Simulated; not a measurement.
# C_O (−2) in a 72-atom cell of ZnO (P6_3mc), part 2 of 2

Aim: the structure, spin and electronic states of C_O in ZnO (P6_3mc) with charge −2. The model is a cell of 72 host atoms with 1 O taken out and 1 C put in.

Plane-wave PAW DFT, PBE; relaxation and single points of a defect supercell at fixed charge in a uniform background.

So far: The structure; Geometry, PBE.

## Step 2: Geometry, PBE (continued)

Level of this step: plane-wave PAW DFT, PBE; relaxation of all atoms of a defect supercell at fixed charge in a uniform background; PAW set soft_1.

The steps of the relaxation:

| step | energy less that of the first step (eV) | largest force component (eV/Å) |
| --- | --- | --- |
| 1 | 0.0000 | 0.8534 |
| 2 | -0.2250 | 0.5609 |
| 3 | -0.3620 | 0.2503 |
| 4 | -0.3673 | 0.2522 |
| 5 | -0.3895 | 0.0438 |
| 6 | -0.3898 | 0.0141 |
| 7 | -0.3898 | 0.0058 |

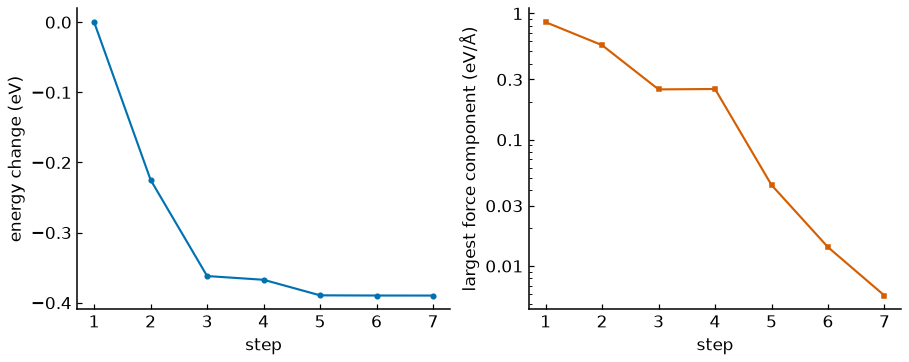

Energy and largest force along the relaxation.

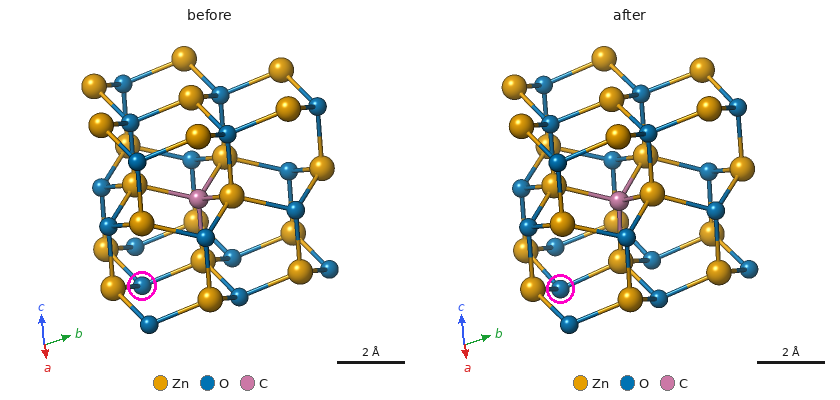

Before and after: the atoms that start within 5 Å of the centre. O27, which moves most, is ringed if it is among them.

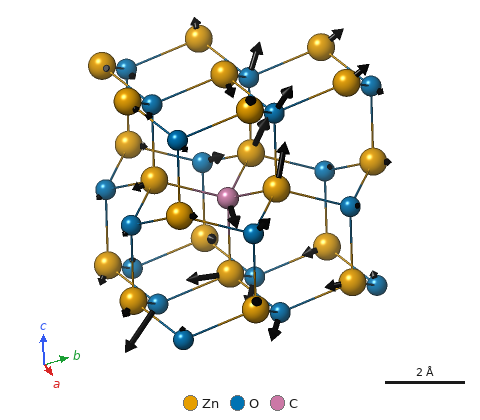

Displacements in the relaxation from the typed sites near the centre, exaggerated, the mean shift taken out; the longest in the cell stands for 0.11 Å.

The atoms that moved most (Å, from the sites as typed, ahead of the random displacement, the mean shift of all atoms taken out):

| atom | dx | dy | dz | length |
| --- | --- | --- | --- | --- |
| O27 | 0.000 | -0.065 | -0.088 | 0.110 |
| Zn62 | -0.032 | 0.023 | 0.070 | 0.081 |
| Zn38 | 0.031 | 0.024 | 0.069 | 0.079 |
| Zn33 | -0.002 | -0.073 | -0.005 | 0.073 |
| O63 | 0.029 | 0.027 | 0.055 | 0.067 |
| O39 | -0.028 | 0.026 | 0.053 | 0.065 |
| Zn26 | 0.000 | -0.012 | -0.058 | 0.060 |
| C36 | 0.001 | 0.013 | -0.052 | 0.054 |

The largest force component ends at 0.0058 eV/Å, within the tolerance of 0.008 eV/Å. The energy fell by 0.39 eV, counted from the randomly displaced start.

Neighbours of C36 at the end:

| atom | distance (Å) |
| --- | --- |
| Zn33 | 1.962 |
| Zn62 | 2.020 |
| Zn38 | 2.022 |
| Zn30 | 2.050 |
| O59 | 3.240 |
| O35 | 3.243 |
| O60 | 3.260 |
| O12 | 3.261 |
| O68 | 3.276 |
| O44 | 3.277 |
| O31 | 3.294 |
| O28 | 3.298 |
| O4 | 3.299 |
| Zn37 | 3.307 |

## Step 3: Single point

Defect states can disperse in a cell of this size, so the energy is taken again at a 2×2×2 shifted mesh, on the relaxed structure. This run also reports how far each state near the gap is spread, and the spin density at the nuclei.

The sampling is now a 2×2×2 shifted mesh.

Input file qm2_M2.point/input.yaml:

```yaml
crystal:
  checkpoint: "../qm2_M2.relax_smeared.run"
  host: checkpoint
total_charge: -2
basis:
  ecutwfc: 420
  xc_grid: 2
hamiltonian:
  xc: pbe
  pseudopotentials: { kind: paw, paw: { folder: soft_1 } }
kpoints:
  mp_grid: { grid: [2, 2, 2], shift: [0.5, 0.5, 0.5] }
magnetization:
  spin_polarized: true
  initial_magnetization: 2
  spin_locking: { lock_magnetization: hard }
scf:
  occupations: { method: fermi_dirac, width: 0.01 }
  max_iter: 60
output:
  forces: true
  eigenvalues: true
  charged_corrections:
    epsilon: [5.21, 5.21, 5.27]
    static_epsilon: [10.46, 10.46, 11.47]
    defect_position: [0.555556, 0.444444, 0.440271]
  eigenstates: { localisation: true }
  populations: true
  efg: {}
  band_densities: [{ bands: [v1, v1] }, { bands: [c1, c1] }]
  write_density: true
  write_potential: true
  volumetric_format: npy
checkpoint:
  read: "../qm2_M2.relax_smeared.run"
  write: "../qm2_M2.point.run"
  compress: false
  write_wavefunctions: false
  write_every: 100000
```

Started as:

```bash
$ dft run input.yaml --threads 4 --pin off --max-ram 7536MiB --backend cpu --events-out ev --progress --plain --runs-dir out
```

Numbers of over 12 decimals in the logs are rounded to 6 here.

What it wrote:

```text
[...]
crystal.checkpoint: the structure is that of <dir>, a `relax` run, at its step 7: its result, under pbe at a charge of -2 e; 72 atoms read, 0 with a starting moment; crystal.structure_sha256 for this input is
[...]
Crystal: 72 atoms, lattice volume = 887.815 Å³
Basis set: ecut = 420 eV, 17399 PW (Γ), exchange–correlation on 144×144×144 points (8 copies of the dense FFT grid, shifted against one another)
Bands: 397, of which v1, the nominal top of the filled ones, is band 324 counted from 1 (323 counted from 0)
Symmetry: 1 space group operations
[...]
k-points: 4 of 8 (time reversal used)
[...]
Stability of the state it starts from, as read at its close in the collinear treatment: not read negative (Ritz values of 1 − χ₀K, real part plus size of imaginary part, from 0.75 to 1.2, by its mixing steps under no symmetry); [...]
Starting moments: Σ|m| = 2 μB on 72 of 72 sites; this step starts from the density that it was given
[...]
iter 1 solved again at ethr=2.27e-4 eV; its pass at ethr=3.10e-3 eV (dr2=1.47e0 eV) is discarded
SCF iter   1: F=—  HF=-139589.182110 eV  |F-HF|=—  |Δ(HF+E_count)|=         —  Δρ=6.42e-3 (↑1.10e-3 ↓6.42e-3)  dr2=1.48e0  dr2_m=8.66e-2  M=2.000 μB ∫|m|=2.061 μB  β_m=0.30  ethr=2.27e-4  ⟨swp⟩=3.0  Hψ=18159  notcnv=0
[...]
spin=Collinear: Resta preconditioning applied to the charge; magnetization (m = ρ↑ − ρ↓) channel mixes plain (no charge-response kernel on spin).
SCF iter   2: F=—  HF=-139589.054001 eV  |F-HF|=—  |Δ(HF+E_count)|=   1.28e-1  Δρ=3.86e-3 (↑1.37e-3 ↓3.86e-3)  dr2=5.65e-1  dr2_m=4.45e-2  M=2.000 μB ∫|m|=2.047 μB  β_m=0.50  ethr=2.27e-4  ⟨swp⟩=2.9  Hψ=6093  notcnv=0
[...]
SCF iter  14: F=-139588.973912 eV  HF=-139588.973912 eV  |F-HF|=9.72e-9  |Δ(HF+E_count)|=   1.13e-8  Δρ=9.90e-7 (↑7.66e-7 ↓9.90e-7)  dr2=2.34e-8  dr2_m=4.85e-10  M=2.000 μB ∫|m|=2.020 μB  ethr=8.07e-12  ⟨swp⟩=8.0  Hψ=18163  notcnv=0
SCF 1 converged in 14 iterations: F = -139588.973912 eV  dr2 = 2.34e-8
[...]
SCF converged after 14 iterations
[...]
Magnetization: 2.0000 μB (325.0000 up, 323.0000 down)
Absolute magnetization: 2.0273 μB (∫|ρ↑−ρ↓|, with the PAW one-centre terms)
[...]
Per-site moments (μB) at R_I (Å): [(0.00216248, 0.821407), (0.00240142, 0.823840), (0.00770144, 0.824226), [... 69 left out ...]
Free energy (F): -139588.973912 eV
[...]
Internal energy: -139588.973479 eV  (E = F + TS)
E sigma→0 (E₀):  -139588.973696 eV
Entropy (-TS):   -0.000433 eV (-0.006 meV/atom)
Fermi energy:    8.481170 (↑ 9.227375, ↓ 8.039140) eV
[...]
--- Forces (eV/Å), atoms counted from 1 ---
  atom   1  Zn     0.06357888     0.06495066     0.18437842
  atom   2  Zn     0.01725491     0.00773193     0.01626634
  [... 9 atoms left out ...]
  atom  12  O     -0.38322234    -0.06761453    -0.04421084
  [... 17 atoms left out ...]
  atom  30  Zn    -0.05049771     0.78902747    -0.30634270
  atom  31  O      0.01110359    -0.18247240     0.43154103
  [... 1 atom left out ...]
  atom  33  Zn     0.03880499     0.09044323     0.48917438
  [... 2 atoms left out ...]
  atom  36  C      0.00432053    -0.04990035     0.39351416
  atom  37  Zn    -0.01002950    -0.02824905    -0.28439227
  atom  38  Zn     0.52776834    -0.43029169    -0.38446839
  [... 5 atoms left out ...]
  atom  44  O     -0.09254536     0.31500602    -0.01923524
  [... 15 atoms left out ...]
  atom  60  O      0.37971675    -0.06848659    -0.02619428
  [... 1 atom left out ...]
  atom  62  Zn    -0.53437542    -0.37470761    -0.47071595
  [... 10 atoms left out ...]
  max |Σ_I F_I| component: 3.88e-5 eV/Å
--- PAW observables at the nuclei: V_zz in 10²¹ V/m², potentials from the cell's mean, atoms counted from 1 ---
  [... 22 lines on atoms farther from the defect left out ...]
  atom  12  O  V_zz =    +0.318205   η = 0.3704   by run symmetry: allowed
            electrostatic potential = -623.583633 V   contact ρ = 2161.627781 e/Å³   contact ρ_s (e/Å³): all electrons +0.238796, valence +0.285481
  [... 34 lines on atoms farther from the defect left out ...]
  atom  30  Zn V_zz =    +0.424584   η = 0.3820   by run symmetry: allowed
[...]
atom  31  O  V_zz =    -0.440448   η = 0.3306   by run symmetry: allowed
[...]
atom  33  Zn V_zz =    -5.502827   η = 0.2626   by run symmetry: allowed
[...]
atom  36  C  V_zz =    -2.318967   η = 0.4416   by run symmetry: allowed
[...]
atom  37  Zn V_zz =    +0.521776   η = 0.5768   by run symmetry: allowed
[...]
atom  38  Zn V_zz =    -1.906923   η = 0.9251   by run symmetry: allowed
[...]
atom  44  O  V_zz =    -0.349212   η = 0.8938   by run symmetry: allowed
[...]
atom  60  O  V_zz =    +0.311516   η = 0.6779   by run symmetry: allowed
[...]
atom  62  Zn V_zz =    -2.194870   η = 0.8635   by run symmetry: allowed
[...]
F Makov-Payne    = n/a  (the rows are of the electrons' constant alone; dft place-levels tells what screens the charge)
[...]
--- Band table (eV; the first three rows and the last of 8) ---
[...]
[... further k-points left out ...]
--- Löwdin populations: 72 sites ---
  site symbol       q [e]    m [muB]
     0     Zn     10.5857     0.0114
     1     Zn     10.5909     0.0177
  [... 9 atoms left out ...]
    11      O      7.2725     0.0378
  [... 17 atoms left out ...]
    29     Zn     10.5958     0.0295
    30      O      7.2771     0.0318
  [... 1 atom left out ...]
    32     Zn     10.6143     0.0128
  [... 2 atoms left out ...]
    35      C      5.6736     0.8621
    36     Zn     10.5867     0.0101
    37     Zn     10.6051     0.0226
  [... 5 atoms left out ...]
    43      O      7.2750     0.0376
  [... 15 atoms left out ...]
    59      O      7.2726     0.0376
  [... 1 atom left out ...]
    61     Zn     10.6050     0.0221
  [... 10 atoms left out ...]
  spilling = 0.009586 (of n_electrons = 648.000000)
--- Band densities, each state counted as filled ---
  window                                       electrons  max residual (eV)  cut levels
  bands: [v1, v1]                    1.000000 + 1.000000             4.9e-4           0
  bands: [c1, c1]                    1.000000 + 1.000000             3.1e-4           0
```

The job ended after 5.9 min (4 threads of Arm Neoverse V2, shared host; peak memory 4.6 GiB; 23 min of CPU time).

Under PBE at a 2×2×2 shifted mesh the largest force component on this structure is 0.79 eV/Å, so it isn't at rest in these settings.

From eigenstates.tsv, first k-point; energies on the run's zero. The participation number counts the atoms that a state is spread over, of 72; bands count from 0.

| spin | band | energy (eV) | occupation | participation | largest share on | share |
| --- | --- | --- | --- | --- | --- | --- |
| down | 317 | 6.238 | 1.00 | 53.3 | O15 | 0.04 |
| down | 318 | 6.258 | 1.00 | 50.5 | O35 | 0.04 |
| down | 319 | 6.351 | 1.00 | 56.5 | O68 | 0.03 |
| down | 320 | 6.408 | 1.00 | 56.4 | O68 | 0.03 |
| down | 321 | 7.677 | 1.00 | 6.1 | C36 | 0.37 |
| down | 322 | 7.950 | 1.00 | 5.6 | C36 | 0.39 |
| down | 323 | 8.088 | 0.01 | 5.3 | C36 | 0.40 |
| down | 324 | 8.950 | 0.00 | 62.8 | C36 | 0.05 |
| down | 325 | 9.679 | 0.00 | 58.3 | C36 | 0.03 |
| down | 326 | 9.812 | 0.00 | 55.7 | O40 | 0.03 |
| down | 327 | 10.007 | 0.00 | 66.4 | C36 | 0.03 |
| up | 319 | 6.330 | 1.00 | 56.2 | O68 | 0.03 |
| up | 320 | 6.383 | 1.00 | 56.5 | O51 | 0.03 |
| up | 321 | 7.351 | 1.00 | 5.5 | C36 | 0.39 |
| up | 322 | 7.509 | 1.00 | 5.4 | C36 | 0.40 |
| up | 323 | 7.561 | 1.00 | 5.3 | C36 | 0.39 |
| up | 324 | 8.874 | 1.00 | 67.4 | C36 | 0.03 |
| up | 325 | 9.614 | 0.00 | 58.9 | Zn10 | 0.03 |
| up | 326 | 9.747 | 0.00 | 56.7 | O40 | 0.03 |
| up | 327 | 9.947 | 0.00 | 67.0 | O52 | 0.02 |
| up | 328 | 10.465 | 0.00 | 56.4 | O11 | 0.03 |
| up | 329 | 10.687 | 0.00 | 59.2 | C36 | 0.03 |

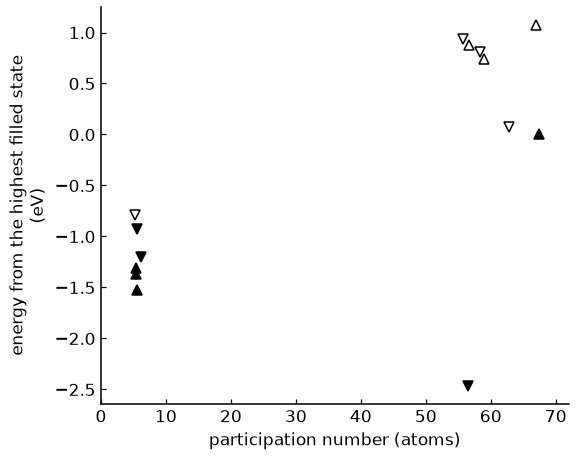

States next to the filling edge at the first k-point: energy against spread. Filled marks are occupied, open marks empty; triangles up and down are the spins.

Under PBE at the first k-point of a 2×2×2 shifted mesh, the highest filled state is spin up, spread over 67 of 72 atoms, and the lowest empty one, 0.79 eV below it, is spin down, spread over 5 of 72 atoms.

Valence electrons by atom (Löwdin), nearest atoms first, with the excess over far atoms of the same element, which can also hold differences between inequivalent host sites (the log counts sites from 0):

| atom | distance from the centre (Å) | electrons | excess |
| --- | --- | --- | --- |
| C36 | 0.06 | 5.674 | - |
| Zn38 | 2.00 | 10.605 | 0.017 |
| Zn62 | 2.01 | 10.605 | 0.017 |
| Zn33 | 2.02 | 10.614 | 0.026 |
| Zn30 | 2.02 | 10.596 | 0.008 |
| O31 | 3.24 | 7.277 | -0.008 |
| Zn37 | 3.25 | 10.587 | -0.001 |
| O12 | 3.26 | 7.272 | -0.013 |

The largest moments in the atoms' spheres: C36 0.43, Zn30 0.05, Zn62 0.04, Zn38 0.04, O4 0.04, O68 0.04 μB.

Contact couplings A = (2/3) μ0 ge μB gN μN ρs / (2S h), for each element's most abundant magnetic isotope:

| atom | isotope | distance from the centre (Å) | contact spin density (e/Å³) | A (MHz) |
| --- | --- | --- | --- | --- |
| Zn30 | 67Zn | 2.02 | 1.56 | 32.4 |
| C36 | 13C | 0.06 | 0.382 | 31.8 |
| Zn38 | 67Zn | 2.00 | 0.969 | 20.1 |
| O56 | 17O | 7.76 | 0.441 | -19.8 |
| Zn62 | 67Zn | 2.01 | 0.904 | 18.8 |
| O24 | 17O | 7.76 | 0.416 | -18.7 |
| O8 | 17O | 6.22 | 0.395 | -17.7 |
| O72 | 17O | 6.23 | 0.379 | -17.0 |
| O32 | 17O | 6.22 | 0.375 | -16.8 |
| O71 | 17O | 4.62 | 0.372 | -16.7 |

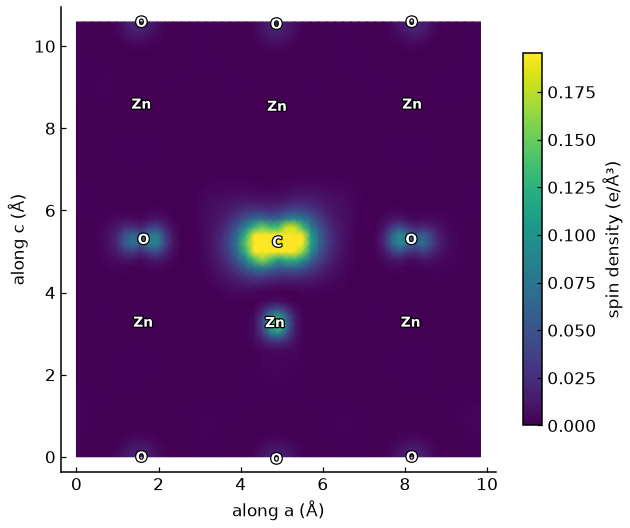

Spin density in the ac plane at fractional y = 0.444, through the centre, with atoms of Zn and O and C within 0.45 Å of it.

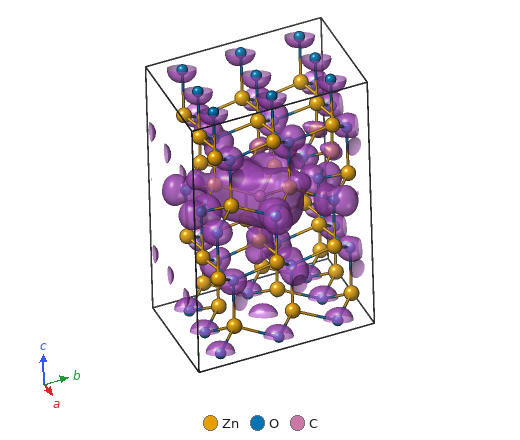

Surface of spin density = 0.0031 e/Å³, which holds about 70 % of the integral of its size.

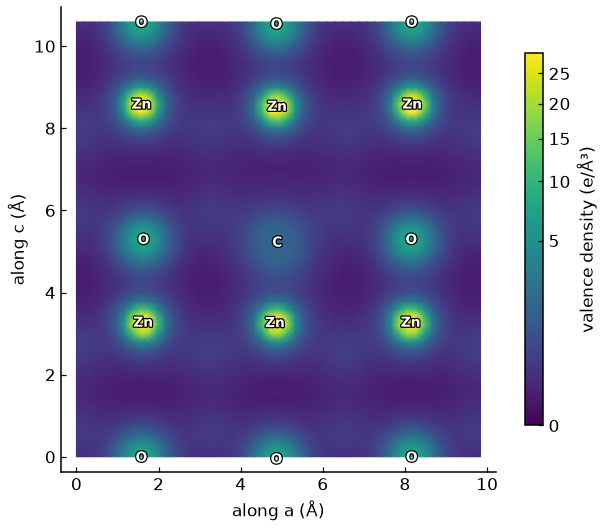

Valence density in the ac plane at fractional y = 0.444, through the centre, with atoms of Zn and O and C within 0.45 Å of it. It is the smooth field of the valence electrons, not physical close to the nuclei. The colour scale is stretched toward low values.

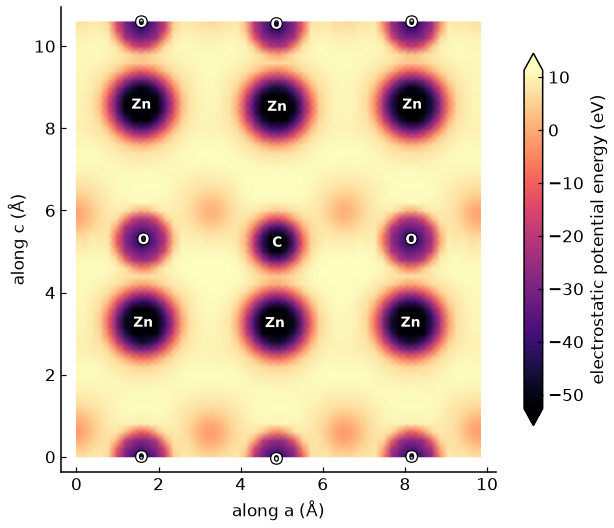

Electrostatic potential energy in the ac plane at fractional y = 0.444, through the centre, with atoms of Zn and O and C within 0.45 Å of it. With pseudopotentials it is smooth inside the atoms' cores, unlike the true potential.

From the caveats of place-levels on the PBE run of this state at a 2×2×2 shifted mesh, each cut to its opening words:

- charge −2 (2 μB): it parts from the run at its places by a charge that spreads by about 1.9 Å along one vector (1.5 Å or more is wide), by the spins about the atoms, where the [...]
- charge −2 (2 μB): the host's ions (past the first shell or, of a walk that freed a part, those that it held) aren't shown at rest: they stand up to 0.108 Å off their sites, 0.38 [...]
- charge −2 (2 μB): its displacements don't fall off away from the defect: farther atoms stand 0.016 Å off the host's places
- charge −2 (2 μB): its moments are held at its close (magnetization.spin_locking), by a field of 0.418 eV a Bohr magneton, and its energy and levels are of the state that this [...]

## Step 4: Results

```yaml
charge: −2
total_moment: 2.00 μB, locked in the input
energy_over_the_lowest_state_of_this_charge_uncorrected: 0.76 eV
energy_gained_in_the_first_finished_relaxation_of_this_state_as_set_up: 0.39 eV, from the randomly displaced start
largest_displacement_from_the_ideal_sites: 0.11 Å
neighbours_of_c36: Zn 1.96, Zn 2.02, Zn 2.02, Zn 2.05, O 3.24, O 3.24, O 3.26, O 3.26, O 3.28, O 3.28, O 3.29, O 3.30, O 3.30 Å
move_of_c36_off_its_site: 0.05 Å
highest_filled_state_at_the_first_k_point: spin up, spread over 67 of 72 atoms
lowest_empty_state_at_the_first_k_point: 0.79 eV below it, spin down, spread over 5 of 72 atoms
```

In words: At charge −2 the cell relaxes by 0.39 eV from its start (a figure that depends in part on that start) in its first finished relaxation; after the last one (PBE) atoms stand up to 0.11 Å from the ideal sites; at the first k-point the highest filled state is spread over 67 of 72 atoms and the lowest empty one lies 0.79 eV below it. place-levels (PBE) holds charge −2 at 0 μB (lowest) and 2 μB (0.65 eV over the lowest). Another run of this charge, with another spin or start, lies 0.76 eV lower under PBE at a 2×2×2 shifted mesh, so this is not the ground state. The energy fell by 0.390 eV from the randomly displaced start; against the sites as typed, O27 ends farthest off, by 0.11 Å, once the mean shift is taken out. Keep in mind: PBE makes the gap too small and tends to spread out bound carriers; force components of up to 0.79 eV/Å remain in a run at the final settings.

[Logs are printed without paths, hosts, clocks, repeated set-up lines and the standing remarks that a program may print on its own settings, such as how far it seeks lower states.]

[Hosts, paths, dates, database ids (printed as entryN), source tags and the programs' standing remarks are cut or masked in the printed files.]

[A defect's name tells the site on which it was built; relaxed atoms can leave that site.]

[For some hosts the program warned that the k-mesh of the response run may be too coarse for force constants and the static dielectric constant; such warnings are not shown here.]
